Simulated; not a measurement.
# Os (P6_3/mmc): ballistic conductance, part 2 of 3

Is Os (P6_3/mmc) a good ballistic conductor?

unnamed code; plane-wave DFT, PBE, PAW files; ballistic transport by layer matching (Landauer), zero bias.

So far, lead conductance per cell (G₀): step 3 (current along the normal of (001)) 1.19.

### 4. Current along the normal of (100)

System of this step: Os. Symmetry: P6_3/mmc, No. 194, hexagonal system. The conventional cell has a = 2.734 Å, b = 2.734 Å, c = 4.320 Å, α = 90.00°, β = 90.00°, γ = 120.00°. Os has 12 Os at 2.68 to 2.73 Å nearest. built on the (1 0 0) plane.

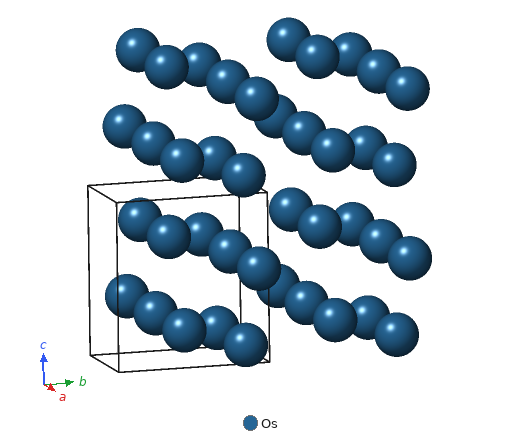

The cell of this step (osmium blue). 2×2×2 cells are drawn. Some periodic images of atoms are drawn too.

Input file input.yaml:

```yaml
crystal:
  lattice:
    - [2.7341, 0.0, 0.0]
    - [0.0, 4.3197, 0.0]
    - [0.0, 0.0, 4.735600113]
  atoms:
    - { symbol: Os, position: [0.5, 0.75, 0.1666666667] }
    - { symbol: Os, position: [0.0, 0.25, 0.3333333333] }
    - { symbol: Os, position: [0.0, 0.75, 0.6666666667] }
    - { symbol: Os, position: [0.5, 0.25, 0.8333333333] }
hamiltonian:
  xc: pbe
scf:
  occupations: { method: fermi_dirac, width: 0.1 }
kpoints:
  mp_grid: { grid: [14, 9, 9] }
output:
  transmission:
    leads: [[0, 0]]
    kmesh: [30, 20]
    e_range: [-0.27, 0.27]
    de: 0.036
```

The run is started by

```console
$ dft run input.yaml --threads 4 --pin off --max-ram 14336MiB --backend cpu --events-out ev --progress --plain --runs-dir out
```

Numbers of over 12 decimals in the logs are rounded to 6 here.

What it wrote:

```text
[...]
Crystal: 4 atoms, lattice volume = 55.930 Å³
Basis set: ecut = 420 eV, 1093 PW (Γ)
Bands: 39, of which v1, the nominal top of the filled ones, is band 32 counted from 1 (31 counted from 0)
Symmetry: 16 space group operations
[...]
k-points: 200 of 1134
[...]
SCF iter   1: F=—  HF=-45538.189052 eV  |F-HF|=—  |Δ(HF+E_count)|=         —  Δρ=9.32e-3  dr2=1.68e-2  ethr=1.77e-3  ⟨swp⟩=5.3  Hψ=26277  notcnv=0  defer=1
[...]
SCF iter   6: F=-45538.198208 eV  HF=-45538.198208 eV  |F-HF|=1.22e-9  |Δ(HF+E_count)|=   2.93e-8  Δρ=3.10e-6  dr2=4.20e-9  ethr=1.56e-10  ⟨swp⟩=2.0  Hψ=15079  notcnv=0
SCF 1 converged in 6 iterations: F = -45538.198208 eV  dr2 = 4.20e-9
[...]
transmission: 180 of 1760 steps passed
transmission: 360 of 1760 steps passed
[...]
transmission: 1760 of 1760 steps passed
SCF converged after 6 iterations
Free energy (F): -45538.198208 eV
[...]
Internal energy: -45538.116014 eV  (E = F + TS)
E sigma→0 (E₀):  -45538.157111 eV
Entropy (-TS):   -0.082195 eV (-20.549 meV/atom)
Fermi energy:    26.044452 eV
[...]
--- Band table (eV; the first three rows and the last of 200) ---
  k-point 0: bands = [... 28 lower, 23.8153, 24.1547, 24.4695, 24.4696, 26.0439, 27.7300, 27.7301, 28.0950, ... 3 higher]
  k-point 1: bands = [... 28 lower, 23.9181, 24.0720, 24.3168, 24.3783, 25.4446, 27.7949, 27.8720, 28.4003, ... 3 higher]
  k-point 2: bands = [... 28 lower, 23.7867, 23.8760, 24.1371, 24.2223, 24.8091, 27.2574, 27.7589, 27.9036, ... 3 higher]
  k-point 199: bands = [... 28 lower, 25.3394, 25.3394, 26.3364, 26.3364, 28.3399, 28.3399, 28.4067, 28.4067, ... 3 higher]
--- Transmission ---
  basis      : 107 plane waves across, 10 finite elements along
  points     : 176, standing for a mesh of 30 x 20
[...]
crystal 0  : Os4, at the sites [0, 0], period 4.7356 Å: whole cells are its period
[...]
filled         : 10.0 meV under the level at which it is neutral
    channels       : 1.738333e0 a spin
[...]
slowest decay  : 0.0248 /Å at (0.4667, 0.1500)
```

The job ended after 5.5 min (4 threads of Arm Neoverse V1, shared host; peak memory 0.55 GiB; 12 min of CPU time).

Numbers from this step:

```yaml
free_energy: -45538.1982 eV
energy_at_zero_smearing: -45538.1571 eV
fermi_energy: 26.04 eV
cell_area: 11.81 Å²
ballistic_conductance_of_the_lead: 1.13e15 S/m²
estimated_errors_of_the_lead_s_conductance: 0, 4.7, 0 % (band edges, k-mesh, distance from neutral)
lead_conductance_per_cell: 1.727 G₀
```

Per spin. The open channels, zone mean, lead by energy, zero at the Fermi level:

```csv
energy (eV),"open channels, zone mean, lead"
-0.270,1.68
-0.234,1.68
-0.198,1.71
-0.162,1.74
-0.126,1.76
-0.090,1.74
-0.054,1.72
-0.018,1.73
0.018,1.74
0.054,1.72
0.090,1.72
0.126,1.70
0.162,1.78
0.198,1.77
0.234,1.76
0.270,1.76
```

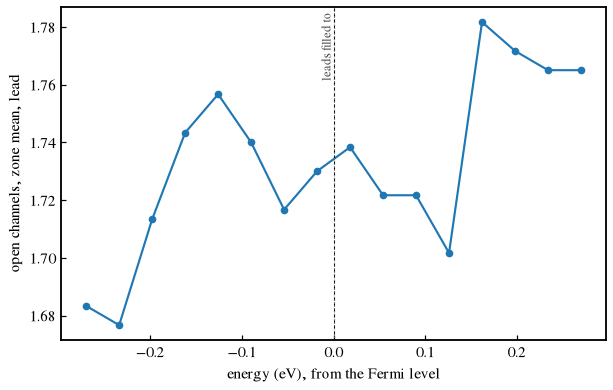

Open channels, zone mean, lead against energy.

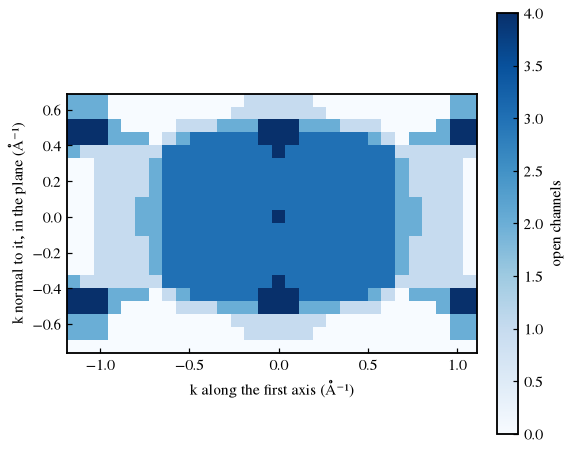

Open channels over k1 and k2. At -0.0180 eV from the Fermi level (the log's summary may quote the solved energy on the other side of it).

K parallel (0, 0); listed up to 1.5 Å⁻¹. Table of Im kz of the slowest decaying states by energy, zero at the Fermi level:

```csv
energy (eV),decay 1 (Å⁻¹),decay 2 (Å⁻¹),decay 3 (Å⁻¹),decay 4 (Å⁻¹)
-0.270,0.421,0.422,0.577,0.579
-0.234,0.424,0.424,0.579,0.586
-0.198,0.426,0.427,0.581,0.592
-0.162,0.427,0.430,0.583,0.599
-0.126,0.429,0.432,0.585,0.605
-0.090,0.430,0.435,0.587,0.611
-0.054,0.432,0.437,0.589,0.617
-0.018,0.433,0.440,0.591,0.623
0.018,0.0208,0.434,0.442,0.593
0.054,0.0350,0.434,0.445,0.595
0.090,0.0444,0.435,0.447,0.597
0.126,0.0517,0.435,0.449,0.599
0.162,0.0578,0.435,0.451,0.600
0.198,0.0629,0.435,0.454,0.602
0.234,0.0674,0.435,0.456,0.604
0.270,0.0713,0.435,0.458,0.605
```

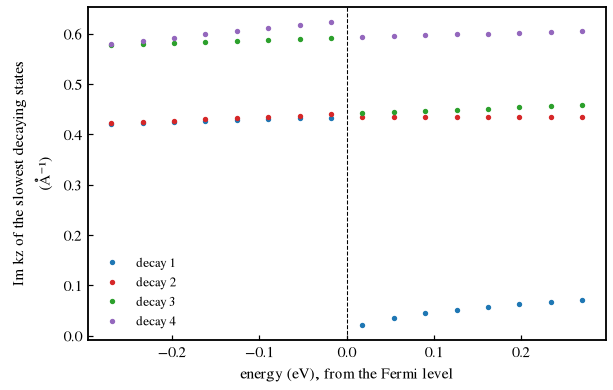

Im kz of the slowest decaying states, plotted against energy.

The ballistic conductance of the lead is 1.1e15 S/m², 20 % under the 1.4e15 S/m² of the last finished run.

### 5. Current along the normal of (102)

The cell is set up so that its first two vectors span the (102) plane. A perfect crystal passes every channel, so the count of right-moving states at the Fermi level is the result.

This run holds the same structure in another cell (a 2.734 → 6.410 Å, b 4.320 → 2.734 Å, c 4.736 → 4.320 Å, β 90.0 → 47.6°).

Input file input.yaml:

```yaml
crystal:
  lattice:
    - [6.4098140784, 0.0, 0.0]
    - [0.0, 2.7341, 0.0]
    - [2.911130941, 0.0, 3.1914142216]
  atoms:
    - { symbol: Os, position: [0.6666666667, 0.0, 0.0833333333] }
    - { symbol: Os, position: [0.8333333333, 0.5, 0.4166666667] }
    - { symbol: Os, position: [0.1666666667, 0.5, 0.5833333333] }
    - { symbol: Os, position: [0.3333333333, 0.0, 0.9166666667] }
hamiltonian:
  xc: pbe
scf:
  occupations: { method: fermi_dirac, width: 0.1 }
kpoints:
  mp_grid: { grid: [9, 14, 12] }
output:
  transmission:
    leads: [[0, 0]]
    kmesh: [18, 30]
    e_range: [-0.27, 0.27]
    de: 0.036
```

What it wrote:

```text
Warning: crystal.symmetry: narrowed to the stabiliser of the k-point mesh — unitary ops 16 → 8; excluded 8 operations that carry a point of the 9×14×12 mesh (shift [0, 0, 0]) off the mesh (the run samples exactly the mesh kpoints.mp_grid names, as under crystal.symmetry.detect: false, and its converged state has the mesh's symmetry, not the crystal's; ε∞, the Born charges and the force constants of a linear response (`dielectric:` by the response, `phonons.method: dfpt`) are averaged over those of the crystal's operations that the state keeps within a tolerance, where `mesh_tensors`, `unaveraged_element` or `gamma_mean_max_change_ev_ang2` stands beside them; [rest of the remark cut]
[...]
Crystal: 4 atoms, lattice volume = 55.930 Å³
Basis set: ecut = 420 eV, 1093 PW (Γ)
Bands: 39, of which v1, the nominal top of the filled ones, is band 32 counted from 1 (31 counted from 0)
Symmetry: 8 space group operations
k-points: 440 of 1512
[...]
SCF iter   1: F=—  HF=-45538.189815 eV  |F-HF|=—  |Δ(HF+E_count)|=         —  Δρ=9.33e-3  dr2=1.70e-2  ethr=1.77e-3  ⟨swp⟩=5.3  Hψ=57644  notcnv=0
[...]
SCF iter   6: F=-45538.198932 eV  HF=-45538.198932 eV  |F-HF|=1.19e-9  |Δ(HF+E_count)|=   2.82e-8  Δρ=3.11e-6  dr2=4.19e-9  ethr=1.56e-10  ⟨swp⟩=2.1  Hψ=33302  notcnv=0
SCF 1 converged in 6 iterations: F = -45538.198932 eV  dr2 = 4.19e-9
[...]
transmission: 128 of 1280 steps passed
transmission: 256 of 1280 steps passed
[...]
transmission: 1280 of 1280 steps passed
SCF converged after 6 iterations
Free energy (F): -45538.198932 eV
[...]
Internal energy: -45538.118898 eV  (E = F + TS)
E sigma→0 (E₀):  -45538.158915 eV
Entropy (-TS):   -0.080034 eV (-20.009 meV/atom)
Fermi energy:    26.054100 eV
[...]
--- Band table (eV; the first three rows and the last of 440) ---
  k-point 0: bands = [... 28 lower, 23.8148, 24.1544, 24.4687, 24.4689, 26.0437, 27.7289, 27.7292, 28.0941, ... 3 higher]
  k-point 1: bands = [... 28 lower, 24.0660, 24.1931, 24.5460, 24.5610, 25.4442, 27.7777, 27.9559, 28.1517, ... 3 higher]
  k-point 2: bands = [... 28 lower, 23.8528, 24.4896, 24.7722, 24.8326, 24.9816, 27.5414, 27.7196, 27.8639, ... 3 higher]
  k-point 439: bands = [... 28 lower, 24.2477, 24.2477, 28.0679, 28.0679, 28.5962, 28.5962, 28.6492, 28.6492, ... 3 higher]
--- Transmission ---
  basis      : 157 plane waves across, 8 finite elements along
  points     : 160, standing for a mesh of 18 x 30
[...]
crystal 0  : Os4, at the sites [0, 0], period 3.1914 Å: whole cells are its period
[...]
filled         : 2.2 meV under the level at which it is neutral
    channels       : 3.335185e0 a spin
[...]
```

It took 11 min on 4 threads; peak memory 0.84 GiB.

This step gave:

* free energy: -45538.1989 eV
* energy at zero smearing: -45538.1589 eV
* Fermi energy: 26.05 eV
* cell area: 17.53 Å²
* ballistic conductance of the lead: 1.47e15 S/m²
* estimated errors of the lead's conductance: 0, 2, 0 % (band edges, k-mesh, distance from neutral)
* lead conductance per cell: 3.315 G₀

Per spin. Open channels, zone mean, lead against energy, zero at the Fermi level:

```csv
energy (eV),"open channels, zone mean, lead"
-0.270,3.34
-0.234,3.33
-0.198,3.34
-0.162,3.34
-0.126,3.32
-0.090,3.30
-0.054,3.32
-0.018,3.30
0.018,3.34
0.054,3.32
0.090,3.31
0.126,3.30
0.162,3.34
0.198,3.36
0.234,3.39
0.270,3.35
```

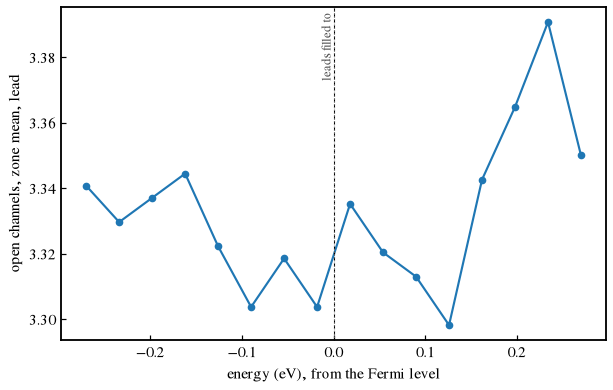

Open channels, zone mean, lead against energy.

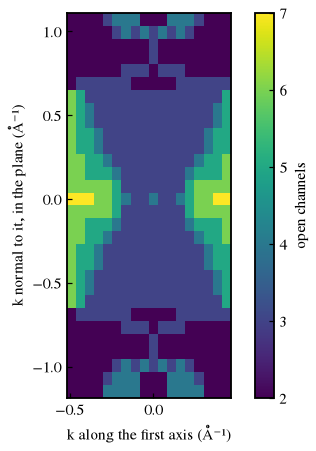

Open channels over k1 and k2. At -0.0180 eV from the Fermi level (the log's summary may quote the solved energy on the other side of it).

K parallel (0, 0); listed up to 1.5 Å⁻¹. Im kz of the slowest decaying states against energy, zero at the Fermi level:

```csv
energy (eV),decay 1 (Å⁻¹),decay 2 (Å⁻¹),decay 3 (Å⁻¹),decay 4 (Å⁻¹)
-0.270,0.271,0.299,0.326,0.530
-0.234,0.277,0.296,0.323,0.529
-0.198,0.282,0.293,0.319,0.528
-0.162,0.288,0.290,0.314,0.527
-0.126,0.286,0.294,0.310,0.526
-0.090,0.282,0.300,0.305,0.524
-0.054,0.278,0.301,0.306,0.523
-0.018,0.273,0.296,0.311,0.521
0.018,0.0301,0.268,0.290,0.317
0.054,0.0448,0.263,0.285,0.322
0.090,0.0553,0.257,0.280,0.328
0.126,0.0637,0.251,0.274,0.333
0.162,0.0708,0.245,0.269,0.338
0.198,0.0770,0.238,0.263,0.344
0.234,0.0825,0.231,0.257,0.348
0.270,0.0873,0.223,0.251,0.353
```

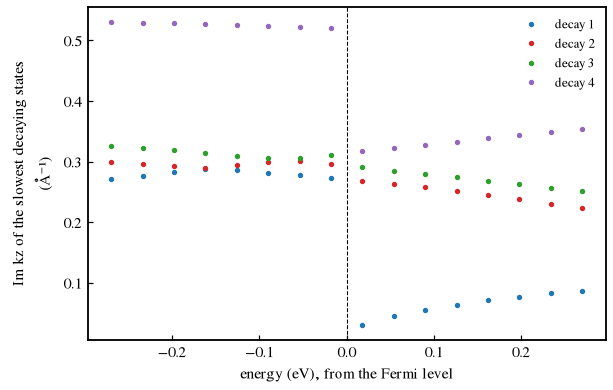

Im kz of the slowest decaying states, plotted against energy.

The ballistic conductance of the lead is 1.5e15 S/m², 29 % over the 1.1e15 S/m² of the last finished run.

### 6. Figures of merit

This step: plane-wave DFT, PBE, PAW files; ballistic transport by layer matching (Landauer), zero bias; Drude sums at 300 K from the states by energy.

Numbers from this step:

| Quantity | Value |
| --- | --- |
| neutral level | -0.01136 eV from the run's Fermi level |
| DOS at the Fermi level | 1.192 states/eV a cell |
| DOS at the Fermi level per atom | 0.5960 states/eV an atom |
| plasma energies | 8.022, 8.022, 9.434 eV |
| r.m.s. Fermi speed | 807137 m/s |
| resistivity × relaxation time, principal values | 5.50e-22, 7.60e-22, 7.60e-22 Ω m s |
| resistivity × relaxation time | 6.74e-22 Ω m s |

Conductivity over relaxation time, 300 K, Cartesian axes of the cell (S/(m s)):

```
1315270000000000065536                  -8210                      0
                 -8210 1315270000000000065536                      0
                     0                      0 1818809999999999934464
```

Table of density of states, thermal kernel of 300 K by energy, zero at the neutral level; read off at these points:

```csv
energy (eV),"density of states, thermal kernel of 300 K (states/eV a cell)"
-1.4,1.63
-1.2,1.52
-1.0,1.42
-0.8,1.34
-0.6,1.28
-0.4,1.24
-0.2,1.21
0.0,1.19
0.2,1.19
0.4,1.20
0.6,1.24
0.8,1.31
1.0,1.59
1.2,1.88
1.4,2.06
```

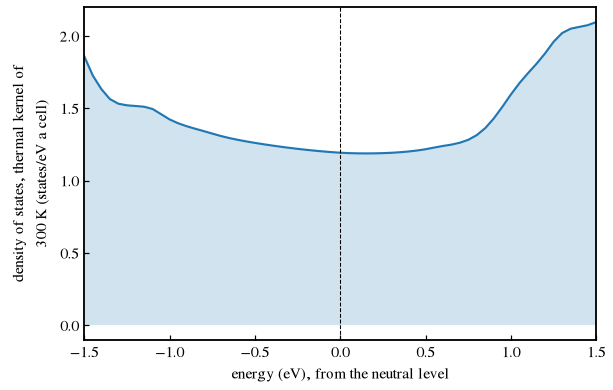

Density of states, thermal kernel of 300 K, plotted against energy.

The squared plasma energy by chemical potential, zero at the neutral level:

```csv
chemical potential (eV),xx = yy (eV²),zz (eV²)
-1.4,53.1,83.1
-1.2,52.7,83.1
-1.0,54.0,86.8
-0.8,55.9,91.4
-0.6,57.5,95.0
-0.4,59.2,93.2
-0.2,61.4,91.1
0.0,64.4,89.0
0.2,67.8,87.3
0.4,71.3,86.3
0.6,74.2,87.5
0.8,76.9,88.7
1.0,79.1,88.4
1.2,82.2,108
1.4,82.7,120
```

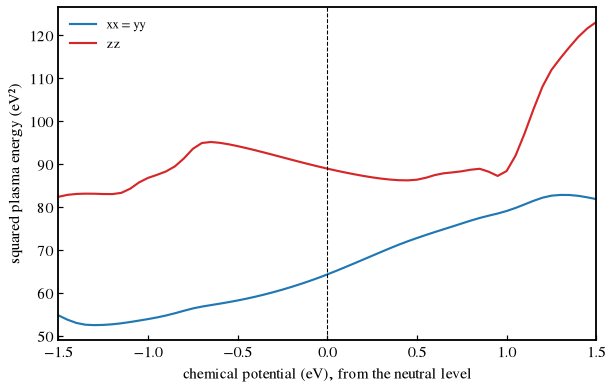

Squared plasma energy, plotted against chemical potential.

The last column is rho x lambda for a spherical Fermi surface alone. Sharvin, by row:

```csv
run,G per area (S/m²),0.75 / (G per area) (Ω m²)
hkl001,1.42e15,5.27e-16
hkl100,1.13e15,6.62e-16
hkl102,1.47e15,5.12e-16
```

### 7. Transmission mesh of span 20 Å

This step: plane-wave DFT, PBE, PAW files; ballistic transport by layer matching (Landauer), zero bias.

System of this step: Os. Symmetry: P6_3/mmc, No. 194, hexagonal system. The conventional cell has a = 2.734 Å, b = 2.734 Å, c = 4.320 Å, α = 90.00°, β = 90.00°, γ = 120.00°. Nearest to Os lie 12 Os at 2.68 to 2.73 Å. built on the (0 0 1) plane.

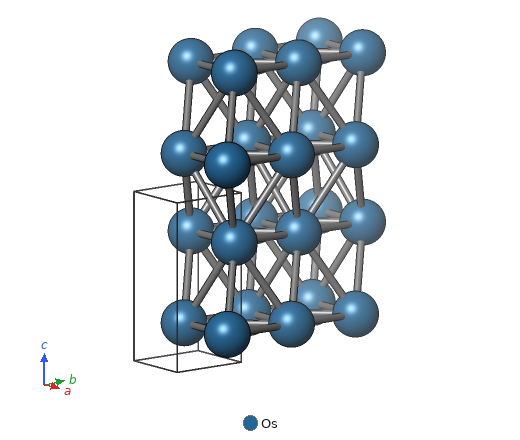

The cell of this step (osmium blue). 2×3×2 cells are drawn.

Input file input.yaml:

```yaml
crystal:
  lattice:
    - [2.7341, 0.0, 0.0]
    - [-1.36705, 2.3678000565, 0.0]
    - [0.0, 0.0, 4.3197]
  atoms:
    - { symbol: Os, position: [0.6666666667, 0.3333333333, 0.25] }
    - { symbol: Os, position: [0.3333333333, 0.6666666667, 0.75] }
hamiltonian:
  xc: pbe
scf:
  occupations: { method: fermi_dirac, width: 0.1 }
kpoints:
  mp_grid: { grid: [17, 17, 9] }
output:
  transmission:
    leads: [[0, 0]]
    kmesh: [10, 10]
    e_range: [-0.27, 0.27]
    de: 0.036
```

What it wrote:

```text
[...]
Crystal: 2 atoms, lattice volume = 27.965 Å³
Basis set: ecut = 420 eV, 537 PW (Γ)
Bands: 20, of which v1, the nominal top of the filled ones, is band 16 counted from 1 (15 counted from 0)
Symmetry: 24 space group operations
[...]
k-points: 165 of 2601
[...]
SCF iter   1: F=—  HF=-22769.094749 eV  |F-HF|=—  |Δ(HF+E_count)|=         —  Δρ=9.37e-3  dr2=8.66e-3  ethr=1.77e-3  ⟨swp⟩=4.7  Hψ=12837  notcnv=0
[...]
SCF iter   6: F=-22769.099304 eV  HF=-22769.099304 eV  |F-HF|=1.16e-10  |Δ(HF+E_count)|=  5.28e-10  Δρ=1.34e-6  dr2=2.50e-10  ethr=1.68e-11  ⟨swp⟩=1.0  Hψ=9307  notcnv=0
SCF 1 converged in 6 iterations: F = -22769.099304 eV  dr2 = 2.50e-10
[...]
transmission: 12 of 84 steps passed
transmission: 18 of 84 steps passed
[...]
transmission: 84 of 84 steps passed
SCF converged after 6 iterations
Free energy (F): -22769.099304 eV
[...]
Internal energy: -22769.059197 eV  (E = F + TS)
E sigma→0 (E₀):  -22769.079251 eV
Entropy (-TS):   -0.040107 eV (-20.053 meV/atom)
Fermi energy:    26.055005 eV
[...]
--- Band table (eV; the first three rows and the last of 165) ---
  k-point 0: bands = [... 12 lower, 23.2268, 23.8133, 23.8133, 24.4689, 24.4689, 26.0445, 27.7291, 27.7291]
  k-point 1: bands = [... 12 lower, 23.1362, 23.7115, 23.7115, 24.7038, 24.7038, 25.5411, 27.7505, 27.7505]
  k-point 2: bands = [... 12 lower, 22.8967, 23.4562, 23.4562, 24.4235, 25.2575, 25.2575, 27.7476, 27.7476]
  k-point 164: bands = [... 12 lower, 22.5571, 22.6109, 24.5472, 24.9136, 27.6560, 27.7742, 33.6587, 33.9857]
--- Transmission ---
  basis      : 55 plane waves across, 6 finite elements along
  points     : 14, standing for a mesh of 10 x 10
[...]
crystal 0  : Os2, at the sites [0, 0], period 4.3197 Å: whole cells are its period
[...]
filled         : 57.6 meV under the level at which it is neutral
    channels       : 1.190000e0 a spin
[...]
slowest decay  : 0.1358 /Å at (0.2000, 0.2000)
```

It took 3.5 s on 4 threads; peak memory 0.35 GiB; 12 s of CPU time.

The run finished with changed settings (output.transmission.kmesh = [10, 10]); it serves as a test.

(Part 2 of 3 ends here.)

[Logs are printed without paths, hosts, clocks, repeated set-up lines and the standing remarks that a program may print on its own settings, such as how far it seeks lower states.]

[Hosts, paths, dates, database ids (printed as entryN), source tags and the programs' standing remarks are cut or masked in the printed files.]
